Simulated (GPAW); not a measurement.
# C on a N site in YN: the C K absorption edge, part 2 of 3

What would an atomic-resolution core-loss or X-ray measurement see at and around this defect? System: C on a N site in YN.

GPAW 26.7.0; X-ray absorption from dipole matrix elements to empty bands, plane-wave PAW PBE.

So far. Step 3 (The field without a hole): The mesh shows no gap, so the system is treated as a metal and the core electron is put at the Fermi level (neutral cell).

## Step 5: Spectrum with XCH, C atom 9

The holes are 6.9 Å apart. In GPAW the data set carries the hole's charge, so charge=0 means a charged cell and charge=-1 a neutral one. The excited electron is kept in the cell, where it fills the lowest empty states and screens the hole. After the field has converged, empty bands are computed with the density fixed and the dipole matrix elements are summed.

The absorber has 6 Y at 2.45 Å (octahedral; the defect atom itself).

File xas.py:

```python
import numpy as np
from ase import Atoms
from ase.parallel import parprint, paropen
from gpaw import GPAW, PW, FermiDirac, Mixer, MixerDif, setup_paths
from gpaw.test import gen
setup_paths.insert(0, '.')
gen('C', name='fch1s', xcname='PBE', corehole=(1, 0, 1), write_xml=True)
from gpaw.mpi import world
world.barrier()

atoms = Atoms('Y8CN7',
    cell=[[0, 4.877, 4.877],
     [4.877, 0, 4.877],
     [4.877, 4.877, 0]],
    scaled_positions=[[0, 0, 0],
     [0.9987173, 0.9987173, 0.5012827],
     [0.9987173, 0.5012827, 0.9987173],
     [0.5012827, 0.9987173, 0.9987173],
     [0.9987173, 0.5012827, 0.5012827],
     [0.5012827, 0.9987173, 0.5012827],
     [0.5012827, 0.5012827, 0.9987173],
     [0.5, 0.5, 0.5],
     [0.25, 0.25, 0.25],
     [0.2500067, 0.2500067, 0.7499933],
     [0.2500067, 0.7499933, 0.2500067],
     [0.7499933, 0.2500067, 0.2500067],
     [0.2500067, 0.7499933, 0.7499933],
     [0.7499933, 0.2500067, 0.7499933],
     [0.7499933, 0.7499933, 0.2500067],
     [0.75, 0.75, 0.75]],
    magmoms=[0.0, 0.0, 0.0, 0.0, 0.0, 0.0, 0.0, 0.0, 0.5, 0.0, 0.0, 0.0, 0.0, 0.0, 0.0, 0.0],
    pbc=True)
atoms.calc = calc = GPAW(legacy_gpaw=True, mode=PW(450, force_complex_dtype=True), xc='PBE', setups={8: 'fch1s'},
    kpts={'size': (3, 3, 3), 'gamma': True}, occupations=FermiDirac(0.1),
    charge=-1, mixer=MixerDif(0.05, 8, 50), maxiter=150,
    convergence={'density': 0.0001, 'eigenstates': 1e-6}, txt='scf.txt')
energy = atoms.get_potential_energy() + calc.get_reference_energy()
ef = calc.get_fermi_level()
out = dict(energy=energy, fermi=ef, forces=atoms.get_forces().tolist(), magmoms=atoms.get_magnetic_moments().tolist())
parprint(f'all-electron energy {energy:.4f} eV, Fermi level {ef:.4f} eV')
ev = np.array([[calc.get_eigenvalues(k, s) for k in range(len(calc.get_ibz_k_points()))] for s in range(calc.get_number_of_spins())])
out['homo'], out['lumo'], out['counts'] = ev[ev < ef].max(), ev[ev > ef].min(), sorted(set((ev < ef).sum((0, 2)).tolist()))
out['filled'] = (ev[:, 0] < ef).sum(1).tolist()

from ase.units import Ha
from gpaw.xas import dipole_matrix_elements
nb = int(calc.get_number_of_electrons() / 2) + 150
top, nb = nb, nb + 8 + nb // 12
nscf = calc.fixed_density(kpts={'size': (3, 3, 3), 'gamma': True}, nbands=nb,
    convergence={'bands': top, 'eigenstates': 5e-3}, maxiter=60, txt='nscf.txt')
cell = atoms.cell.array
ops = [cell.T @ U.T @ np.linalg.inv(cell.T) for U in nscf.wfs.kd.symmetry.op_scc]
E = np.arange(-6, 28, 0.1)
fwhm = np.interp(E, [4, 25], [0.9, 3.5])
Y, X, zero, highest = 0, 0, 1e9, 1e9
for spin in range(nscf.get_number_of_spins()):
    wfs = nscf.wfs
    mine = wfs.bd.get_slice()  # this rank's bands
    A = dipole_matrix_elements(wfs.setups[8])
    eps = np.zeros((wfs.kd.nibzkpts, nb))
    d = np.zeros((3, A.shape[1], wfs.kd.nibzkpts, nb), complex)
    for kpt in wfs.kpt_u:
        if kpt.s == spin and 8 in kpt.P_ani:
            eps[kpt.k, mine] = kpt.eps_n * Ha
            d[:, :, kpt.k, mine] = (kpt.weight * wfs.nspins / 2) ** 0.5 * np.inner(A, kpt.P_ani[8])
    world.sum(eps)
    world.sum(d)
    T = np.einsum('amkn,bmkn->abkn', d, d.conj()).real
    T = sum(np.einsum('ai,ijkn,bj->abkn', R, T, R) for R in ops) / len(ops)
    empty = eps > ef
    zero, highest = min(zero, eps[empty].min()), min(highest, eps[:, top - 1].min())
    lines = [(eps, T, empty)] if spin == 0 else lines + [(eps, T, empty)]
for eps, T, empty in lines:
    f = np.einsum('aakn->akn', T).reshape(3, -1)
    x = eps.ravel() - zero
    w = np.interp(x, E, fwhm) / 2.35482
    g = np.exp(-0.5 * ((E[:, None] - x) / w) ** 2) / (w * (2 * np.pi) ** 0.5)
    Y = Y + (f * empty.ravel()) @ g.T
    X = X + (f * ~empty.ravel()) @ g.T
out.update(E=E.round(2).tolist(), xas=Y.tolist(), xes=X.tolist(), zero=zero, valid=highest - zero, nk=len(eps), nb=nb)
for i in range(0, len(E), 10):
    parprint(f'{E[i]:7.2f}', *(f'{v:10.3e}' for v in Y[:, i]))
import json
with paropen('out.json', 'w') as f:
    json.dump(out, f)
```

Started as:

```sh
$ OMP_NUM_THREADS=1 mpirun -n 4 gpaw python xas.py
```

Numbers of over 12 decimals in the logs are rounded to 6 here.

The program printed:

```text
Input parameters:
  charge: -1
  convergence: {density: 0.0001,
                eigenstates: 1e-06}
  kpts: {gamma: True,
         size: (3, 3, 3)}
  maxiter: 150
  mixer: {backend: pulay,
          beta: 0.05,
          method: difference,
          nmaxold: 8,
          weight: 50}
  mode: {ecut: 450.000000,
         force_complex_dtype: True,
         name: pw}
  occupations: {fixmagmom: False,
                name: fermi-dirac,
                width: 0.1}
  setups: {8: fch1s}
  xc: PBE

Initialize ...

[... PAW data sets ...]

Reference energy: -747826.378225  # eV

Spin-polarized calculation.
Initial magnetic moment: 0.500000

[... convergence settings ...]
Symmetries present (total): 24
  [... symmetry matrices ...]

27 k-points: 3 x 3 x 3 Monkhorst-Pack grid
4 k-points in the irreducible part of the Brillouin zone
       k-points in crystal coordinates                weights
   0:     0.00000000    0.00000000    0.00000000          1/27
   1:     0.33333333    0.33333333   -0.33333333         12/27
   2:     0.33333333    0.33333333    0.00000000          6/27
   3:     0.33333333    0.33333333    0.33333333          8/27

Wave functions: Plane wave expansion
  Cutoff energy: 450.000 eV
  Number of coefficients (min, max): 5000, 5032
  Pulay-stress correction: 0.000000 eV/Ang^3 (de/decut=0.000000)
  Using FFTW library
  Wavefunction extrapolation:
    Improved wavefunction reuse through dual PAW basis

Occupation numbers: Fermi-Dirac:
  width: 0.1000  # eV

Eigensolver
   Davidson(niter=2)

Densities:
  Coarse grid: 35*35*35 grid
  Fine grid: 70*70*70 grid
  Total Charge: 0.000000

Density mixing:
  Method: difference
  Backend: pulay
  Linear mixing parameter: 0.05
  old densities: 8
  Width of damping distribution: 1.1
  Damping of long wavelength oscillations: 50

[... Hamiltonian set-up ...]
Number of atoms: 16
Number of atomic orbitals: 136
Number of bands in calculation: 82
Number of valence electrons: 128
Bands to converge: occupied

... initialized

Initializing position-dependent things.

Density initialized from atomic densities
Creating initial wave functions:
  82 bands from LCAO basis set

                             Y

                               Y
                       Y     N     Y
                      N     Y

                       N     Y
                N     Y     N

                     N

                      N
               C

       Y

Atomic positions and initial magnetic moments

Positions:
   0 Y      0.000000    0.000000    0.000000    ( 0.0000,  0.0000,  0.0000)
   1 Y      7.315500    7.315500    9.741489    ( 0.0000,  0.0000,  0.0000)
   2 Y      7.315500    9.741489    7.315500    ( 0.0000,  0.0000,  0.0000)
   3 Y      9.741489    7.315500    7.315500    ( 0.0000,  0.0000,  0.0000)
   4 Y      4.889511    7.315500    7.315500    ( 0.0000,  0.0000,  0.0000)
   5 Y      7.315500    4.889511    7.315500    ( 0.0000,  0.0000,  0.0000)
   6 Y      7.315500    7.315500    4.889511    ( 0.0000,  0.0000,  0.0000)
[...]
13 N      4.877000    7.315435    4.877000    ( 0.0000,  0.0000,  0.0000)
  14 N      4.877000    4.877000    7.315435    ( 0.0000,  0.0000,  0.0000)
  15 N      7.315500    7.315500    7.315500    ( 0.0000,  0.0000,  0.0000)

Unit cell:
           periodic     x           y           z      points  spacing
  1. axis:    yes    0.000000    4.877000    4.877000    35     0.1609
  2. axis:    yes    4.877000    0.000000    4.877000    35     0.1609
  3. axis:    yes    4.877000    4.877000    0.000000    35     0.1609

  Lengths:   6.897120   6.897120   6.897120
  Angles:   60.000000  60.000000  60.000000

Effective grid spacing dv^(1/3) = 0.1756

iter:   1  -171.813587                   +0.5089
iter:   2  -164.842256   -0.94  -0.86    +0.1527
iter:   3  -147.440925   +0.02  -0.92    -0.0336
iter:   4  -147.521956   -1.07  -1.29    -0.0139
[...]
iter:  20  -147.189753c  -5.59  -3.74    -0.0187
iter:  21  -147.189833c  -5.57  -3.67    -0.0194
iter:  22  -147.189837c  -6.08c -4.02c   -0.0198

Converged after 22 iterations.

Dipole moment: (1.396846, 1.396846, 1.396846) |e|*Ang

Total magnetic moment: (0.000000, 0.000000, -0.019797)
Local magnetic moments:
   0 Y  ( 0.000000,  0.000000,  0.000603)
   1 Y  ( 0.000000,  0.000000,  0.017461)
   2 Y  ( 0.000000,  0.000000,  0.017461)
   3 Y  ( 0.000000,  0.000000,  0.017461)
   4 Y  ( 0.000000,  0.000000,  0.017461)
   5 Y  ( 0.000000,  0.000000,  0.017461)
   6 Y  ( 0.000000,  0.000000,  0.017461)
   7 Y  ( 0.000000,  0.000000,  0.000602)
   8 C  ( 0.000000,  0.000000, -0.206203)
   9 N  ( 0.000000,  0.000000, -0.001210)
  10 N  ( 0.000000,  0.000000, -0.001210)
  11 N  ( 0.000000,  0.000000, -0.001210)
  12 N  ( 0.000000,  0.000000, -0.001210)
  13 N  ( 0.000000,  0.000000, -0.001210)
  14 N  ( 0.000000,  0.000000, -0.001210)
  15 N  ( 0.000000,  0.000000, -0.003854)

Energy contributions relative to reference atoms: (reference = -747826.378225)

Kinetic:       +101.464216
Potential:     -100.025781
External:        +0.000000
XC:            -145.948012
Entropy (-ST):   -0.035396
Local:           -2.662562
SIC:             +0.000000
--------------------------
Free energy:   -147.207535
Extrapolated:  -147.189837

Spin contamination: 0.544718 electrons
Showing only first 2 kpts
                      Up                     Down
 Kpt  Band  Eigenvalues  Occupancy  Eigenvalues  Occupancy
  0    62      8.62322    0.60001      8.51744    0.81205
  0    63      8.62322    0.60001      8.51744    0.81205
  0    64      8.71063    0.38497      8.74632    0.30461
  0    65      8.71064    0.38493      8.74634    0.30457

  1    62      7.56352    0.99998      7.50985    0.99999
  1    63      7.60448    0.99997      7.53760    0.99999
  1    64     10.88567    0.00000     10.89543    0.00000
  1    65     10.89165    0.00000     10.89561    0.00000

Fermi level: 8.66378

Gap: 0.087 eV
Transition (v -> c):
  (s=0, k=0, n=63, [0.00, 0.00, 0.00]) -> (s=0, k=0, n=64, [0.00, 0.00, 0.00])
No difference between direct/indirect transitions

Forces in eV/Ang:
  0 Y    -0.00000    0.00000   -0.00000
  1 Y     0.00000    0.00000    0.37225
  2 Y     0.00000    0.37225    0.00000
  3 Y     0.37225    0.00000   -0.00000
  4 Y    -0.37225   -0.00000   -0.00000
  5 Y    -0.00000   -0.37225   -0.00000
  6 Y     0.00000    0.00000   -0.37225
[...]
13 N     0.00000   -0.00049   -0.00000
 14 N    -0.00000    0.00000   -0.00049
 15 N    -0.00000    0.00000   -0.00000
Scalar-relativistic atomic PBE calculation for C (Carbon, Z=6)
Core hole in 1s state (1s occupation: 1.0)
300 radial gridpoints.
|------------------------------------------------|
|------------------------------------------------|
[... the atom generator's iteration count ...]

Energy contributions:
-------------------------
Kinetic:      +26.485384
XC:            -3.485579
Potential:    -49.578981
-------------------------
Total:        -26.579177

state      eigenvalue         ekin         rmax
-----------------------------------------------
1s^1.0 :   -12.360196    17.354082        0.168
2s^2.0 :    -1.099219     2.380344        1.061
2p^2.0 :    -0.784094     2.185307        0.924
-----------------------------------------------
(units: Bohr and Hartree)

Generating PAW setup
Kinetic energy of the core from tauc = 17.362309
Cutoffs:
rc(s)=1.200
rc(p)=1.200
rc(d)=1.200
rc(vbar)=1.080
rc(comp)=1.200
rc(nct)=1.200

Kinetic energy of the core states: 17.354082
Charge: 1.0
Core electrons: 1.0
Valence electrons: 4.0
Pseudo-core charge: 0.009353
Shape function alpha=6.944
Pseudo-electron charge 3.959458
state    eigenvalue         norm
--------------------------------
2s(2) :    -1.099219     1.082315
*s    :    -0.099219
2p(2) :    -0.784094     0.892738
*p    :     0.215906
*d    :     0.000000
--------------------------------

Diagonalizing with gridspacing h=0.050

state   all-electron     PAW
-------------------------------
2s:      -1.099219    -1.100079
2p:      -0.784094    -0.785584
*d:                   -0.070724
*f:                   -0.014625
-------------------------------
all-electron energy -747973.5681 eV, Fermi level 8.6638 eV
  -6.00  1.389e-66  1.389e-66  1.389e-66
  -5.00  3.139e-50  3.139e-50  3.139e-50
  -4.00  7.559e-37  7.559e-37  7.559e-37
  -3.00  1.939e-26  1.939e-26  1.939e-26
  -2.00  5.314e-19  5.314e-19  5.314e-19
  -1.00  3.898e-13  3.898e-13  3.898e-13
  -0.00  1.545e-07  1.545e-07  1.545e-07
[...]
25.00  6.209e-04  6.209e-04  6.209e-04
  26.00  6.287e-04  6.287e-04  6.287e-04
  27.00  5.002e-04  5.002e-04  5.002e-04
```

Wall time 60 s (4 MPI ranks of AMD EPYC 9R45, shared host); peak memory 0.75 GiB.

The C K spectrum, C atom 9, excited-electron core hole (neutral cell) (energy from the lowest empty level; intensity scaled to a mean of 1 over the first 20 eV):

```tsv
E (eV)	intensity
-2.0	0.00
-0.5	0.00
1.0	0.17
2.5	0.70
4.0	1.29
5.5	1.91
7.0	1.59
8.5	1.30
10.0	2.18
11.5	1.21
13.0	1.34
14.5	0.73
16.0	0.62
17.5	0.33
19.0	0.29
20.5	0.46
22.0	0.67
23.5	1.09
25.0	1.53
26.5	1.42
```

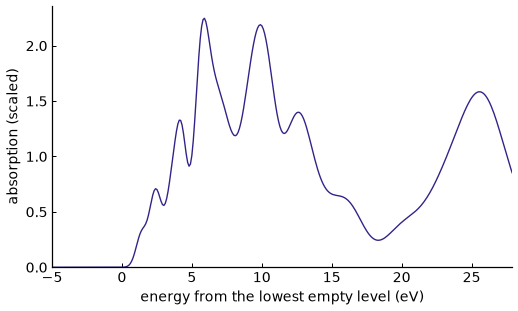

The C K edge, C atom 9, excited-electron core hole (neutral cell): main maxima at 5.9, 9.9 and 12.6 eV.

Main maxima below 24 eV (height): 2.4 eV (0.71), 4.1 eV (1.33), 5.9 eV (2.25), 9.9 eV (2.19) and 12.6 eV (1.40). A K edge sees empty p states; the first features are C p mixed into the empty d states of the Y neighbours, and the broad ones above probably into the cations' higher empty bands.

The total-energy difference is 279.29 eV. The functional leaves an error of a few eV in such absolute values.

## Step 6: Cell without a hole, the energy reference

The absorbing element, whose data set is made anew, changes for the next run, so it gets a reference energy of its own.

File scf.py:

```python
import numpy as np
from ase import Atoms
from ase.parallel import parprint, paropen
from gpaw import GPAW, PW, FermiDirac, Mixer, MixerDif, setup_paths
from gpaw.test import gen
setup_paths.insert(0, '.')
gen('N', name='nch1s', xcname='PBE', corehole=(1, 0, 0), write_xml=True)
from gpaw.mpi import world
world.barrier()

atoms = Atoms('Y8CN7',
    cell=[[0, 4.877, 4.877],
     [4.877, 0, 4.877],
     [4.877, 4.877, 0]],
    scaled_positions=[[0, 0, 0],
     [0.9987173, 0.9987173, 0.5012827],
     [0.9987173, 0.5012827, 0.9987173],
     [0.5012827, 0.9987173, 0.9987173],
     [0.9987173, 0.5012827, 0.5012827],
     [0.5012827, 0.9987173, 0.5012827],
     [0.5012827, 0.5012827, 0.9987173],
     [0.5, 0.5, 0.5],
     [0.25, 0.25, 0.25],
     [0.2500067, 0.2500067, 0.7499933],
     [0.2500067, 0.7499933, 0.2500067],
     [0.7499933, 0.2500067, 0.2500067],
     [0.2500067, 0.7499933, 0.7499933],
     [0.7499933, 0.2500067, 0.7499933],
     [0.7499933, 0.7499933, 0.2500067],
     [0.75, 0.75, 0.75]],
    magmoms=[0.0, 0.0, 0.0, 0.0, 0.0, 0.0, 0.0, 0.0, 0.5, 0.0, 0.0, 0.0, 0.0, 0.0, 0.0, 0.0],
    pbc=True)
atoms.calc = calc = GPAW(legacy_gpaw=True, mode=PW(450, force_complex_dtype=True), xc='PBE', setups={9: 'nch1s'},
    kpts={'size': (3, 3, 3), 'gamma': True}, occupations=FermiDirac(0.1),
    charge=0, mixer=MixerDif(0.05, 8, 50), maxiter=150,
    convergence={'density': 0.0001, 'eigenstates': 1e-6}, txt='scf.txt')
energy = atoms.get_potential_energy() + calc.get_reference_energy()
ef = calc.get_fermi_level()
out = dict(energy=energy, fermi=ef, forces=atoms.get_forces().tolist(), magmoms=atoms.get_magnetic_moments().tolist())
parprint(f'all-electron energy {energy:.4f} eV, Fermi level {ef:.4f} eV')
ev = np.array([[calc.get_eigenvalues(k, s) for k in range(len(calc.get_ibz_k_points()))] for s in range(calc.get_number_of_spins())])
out['homo'], out['lumo'], out['counts'] = ev[ev < ef].max(), ev[ev > ef].min(), sorted(set((ev < ef).sum((0, 2)).tolist()))
out['filled'] = (ev[:, 0] < ef).sum(1).tolist()
import json
with paropen('out.json', 'w') as f:
    json.dump(out, f)
```

Started as:

```sh
$ OMP_NUM_THREADS=1 mpirun -n 4 gpaw python scf.py
```

The program printed:

```text
Input parameters:
  convergence: {density: 0.0001,
                eigenstates: 1e-06}
  kpts: {gamma: True,
         size: (3, 3, 3)}
  maxiter: 150
  mixer: {backend: pulay,
          beta: 0.05,
          method: difference,
          nmaxold: 8,
          weight: 50}
  mode: {ecut: 450.000000,
         force_complex_dtype: True,
         name: pw}
  occupations: {fixmagmom: False,
                name: fermi-dirac,
[...]
2s(2) :    -0.682897     1.073459
*s    :     0.317103
2p(3) :    -0.260504     0.953429
*p    :     0.739496
*d    :     0.000000
--------------------------------

Diagonalizing with gridspacing h=0.050

state   all-electron     PAW
-------------------------------
2s:      -0.682897    -0.683965
2p:      -0.260504    -0.262602
*d:                    0.047814
*f:                    0.075943
-------------------------------
all-electron energy -748252.8618 eV, Fermi level 8.4982 eV
[key lines of the parts left out:]
Converged after 20 iterations.
Dipole moment: (1.403929, 1.403929, 1.403932) |e|*Ang
Free energy:   -122.175800
Fermi level: 8.49817
```

Wall time 45 s (4 MPI ranks); peak memory 0.56 GiB.

Reference energy: -748252.862 eV with the cores included.

[end of part 2 of 3]

[Banner, clock and machine lines of the logs are left out without a mark of their own.]

[Logs are printed without paths, hosts, clocks, repeated set-up lines and the standing remarks that a program may print on its own settings, such as how far it seeks lower states.]

[Hosts, paths, dates, database ids (printed as entryN), source tags and the programs' standing remarks are cut or masked in the printed files.]

[Lists of maxima count a maximum above −3 eV only where it reaches 4 % of the highest in the window and stands out from its surroundings by 2 % of it (1.5 % where it reaches 55 %); shoulders and weaker maxima are passed over, and of the rest the first, up to two pre-edge ones and the few strongest are named.]
